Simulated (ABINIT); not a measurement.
# Phonons of CsH (Fm-3m) against volume, part 5 of 5

Wanted: mode Grüneisen parameters of CsH (Fm-3m).

ABINIT 10.8.3; DFT LDA, scalar-relativistic, plane waves, PseudoDojo norm-conserving pseudopotentials.

So far. Step 9 (Dispersion): All branches are real along the path. Step 10 (Density of states): At 300 K the heat capacity has reached 78 % of the Dulong-Petit value.

The database entry behind the starting cell differs from later determinations by our own check (0.1 to 0.3 % short, probably kX units), so it need not match the best structure at ambient conditions.

## (20) Density of states, volume × 1.02

Sums over the zone need many more wavevectors than were solved, so the interpolation is sampled on a dense mesh.

Input file anaddb.abi:

```
ddb_filepath "all_DDB"
output_file "anaddb.abo"
outdata_prefix "anaddb"
ifcflag 1
ngqpt 2 2 2
nqshft 1
q1shft 0.0 0.0 0.0
asr 1
chneut 1
dipdip 1
dipquad 0
quadquad 0
prtdos 2
ng2qpt 13 13 13
dosdeltae 4.5563e-06
ntemper 11
temperinc 100.0
tempermin 0.0
```

The run is started by

```
> OMP_NUM_THREADS=1 anaddb anaddb.abi > anaddb.log
```

anaddb.abo, the main output file:

```text
[banners, grids, parts of the stress and lines that vanish by symmetry left out]
-outvars_anaddb: echo values of input variables ----------------------

 Flags :
[...]
Phonon DOS information :
[...]
Dielectric Tensor and Effective Charges
[...]
Effective charge tensors after
[...]
-Debye temperature from DOS:     0.1520163885E+03 (K)

-
```

It took 1.6 s on 1 thread of Arm Neoverse V1, shared host.

Read from the output:

```
zero-point energy per atom   : 55.51 meV
heat capacity at 300 K       : 19.59 J/(mol atoms K)
vibrational entropy at 300 K : 36.05 J/(mol atoms K)
```

The phonon density of states has structure finer than the step of the table below, so its rows give means over 50 cm⁻¹, whole bins alone (the curve runs from -30 to 755 cm⁻¹). Peaks (cm⁻¹: height): 40.0: 0.156, 55.0: 0.0935, 505.0: 0.0431.

Tetrahedra. Table of phonon density of states by wavenumber; means over each step:

```csv
wavenumber (cm⁻¹),phonon density of states (1/cm⁻¹/cell)
0,0.00242
50,0.0572
100,0
150,0
200,0
250,0
300,0
350,0
400,0
450,0.00207
500,0.0267
550,0.0150
600,0.00426
650,0.00531
700,0.00663
```

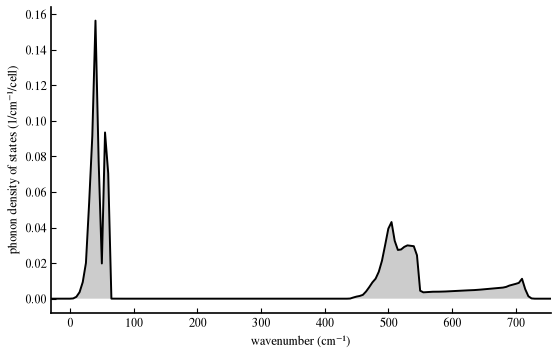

Phonon density of states against wavenumber.

## (21) Grüneisen parameters

The slope of each frequency against volume measures the anharmonicity that drives thermal expansion.

Numbers from this step:

```yaml
bulk_modulus: 11.9 GPa
mean_grueneisen_parameter_on_the_path: 0.55
```

Phonon branches along the path, in cm⁻¹:

```csv
point,branch 1,branch 2,branch 3,branch 4,branch 5,branch 6
Γ,0,0,0,452,452,724
X,27,27,57,472,472,519
U,37,49,51,500,545,559
jump to K,37,49,51,500,545,559
Γ,0,0,0,452,452,724
L,42,42,64,567,567,740
W,45,45,48,532,534,534
X,27,27,57,472,472,519
```

The same for V x 0.98:

```csv
point,branch 1,branch 2,branch 3,branch 4,branch 5,branch 6
Γ,0,0,0,467,467,736
X,25,25,56,486,486,530
U,37,49,50,516,558,572
K,37,49,50,516,558,572
Γ,0,0,0,467,467,736
L,43,43,65,585,585,753
W,44,44,49,547,548,548
X,25,25,56,486,486,530
```

The same for V x 1.02:

```csv
point,branch 1,branch 2,branch 3,branch 4,branch 5,branch 6
Γ,0,0,0,437,437,712
X,29,29,58,458,458,509
U,37,49,52,486,532,546
K,37,49,52,486,532,546
Γ,0,0,0,437,437,712
L,41,41,63,550,550,726
W,46,46,47,518,522,522
X,29,29,58,458,458,509
```

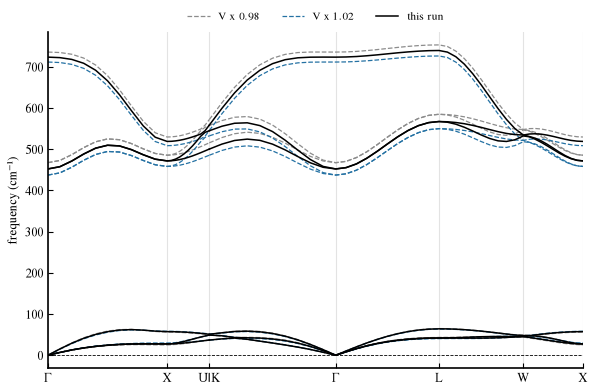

Phonon branches along the path; dashed: V x 0.98 and V x 1.02.

Mode Grueneisen parameter, branches matched by rank; where a mode lies under 8 cm⁻¹ (as the acoustic ones at Γ) the value of the nearest point is drawn. Mode grüneisen parameters along the path, in :

```csv
point,branch 1,branch 2,branch 3,branch 4,branch 5,branch 6
Γ,-0.59,-0.59,1.66,1.66,1.66,0.84
X,-3.40,-3.40,-0.92,1.44,1.44,1.01
U,0.00,0.20,-0.94,1.50,1.16,1.19
jump to K,0.00,0.20,-0.94,1.50,1.16,1.19
Γ,-0.54,1.79,1.11,1.66,1.66,0.84
L,1.44,1.44,0.51,1.54,1.54,0.91
W,-1.22,-1.22,1.10,1.34,1.23,1.23
X,-3.40,-3.40,-0.92,1.44,1.44,1.01
```

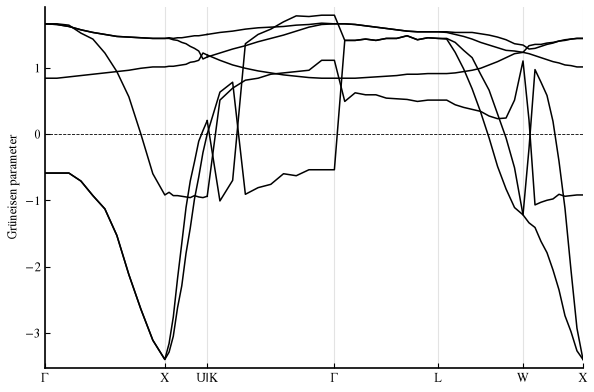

Mode grüneisen parameters along the path.

The mean parameter on the path is 0.55, and some modes have negative values.

## (22) Outcome

| Quantity | Value |
| --- | --- |
| space group after relaxation | Fm-3m |
| volume per atom | 28.3 Å³ |
| highest optical zone-centre mode (no LO-TO term) | 452.2 cm⁻¹ |
| highest mode moved by the LO-TO term | 723.6 cm⁻¹ |
| mean high-frequency dielectric constant | 3.64 |
| largest Born charge in size (third of the trace) | 1.16 e |
| mean static dielectric constant | 9.33 |
| q mesh | 2×2×2 |
| lowest mode on the q mesh (acoustic ones at the zone centre apart) | 27.4 cm⁻¹ |
| zero-point energy per atom | 56.8 meV |
| heat capacity at 300 K | 19.4 J/(mol atoms K) |
| vibrational entropy at 300 K | 35.8 J/(mol atoms K) |
| bulk modulus | 11.9 GPa |
| mean Grüneisen parameter on the path | 0.55 |
| imaginary modes on the q mesh | none |

In words: The mean mode Grüneisen parameter of CsH (Fm-3m) on the path is 0.55. CsH (Fm-3m) is dynamically stable on the 2×2×2 mesh; its spectrum reaches 740 cm⁻¹. At the LDA level the optical modes of CsH (Fm-3m) at the zone centre (no LO-TO term) lie at 452 cm⁻¹. The mean Grüneisen parameter on the path is 0.55. Along the directions run, the highest mode that the macroscopic field moves lies at 724 cm⁻¹. Lattice motion raises the mean dielectric constant from 3.644 to 9.330. The Lyddane-Sachs-Teller relation holds: (ωLO/ωTO)² is 2.56 and ε₀/ε∞ is 2.56. These are harmonic frequencies at zero temperature: anharmonic shifts and linewidths and thermal expansion are left out. Spin-orbit coupling is left out, which can matter for the heavy elements here. The relaxed cell is 13 % smaller in volume than the measured one, and all results belong to that cell. The q mesh stands for a supercell only 8.6 Å across, so branches between the solved wavevectors are rough.

[Host names and launcher messages were left out of these logs when they were recorded.]

[Logs are printed without paths, hosts, clocks, repeated set-up lines and the standing remarks that a program may print on its own settings, such as how far it seeks lower states.]

[Hosts, paths, dates, database ids (printed as entryN), source tags and the programs' standing remarks are cut or masked in the printed files.]
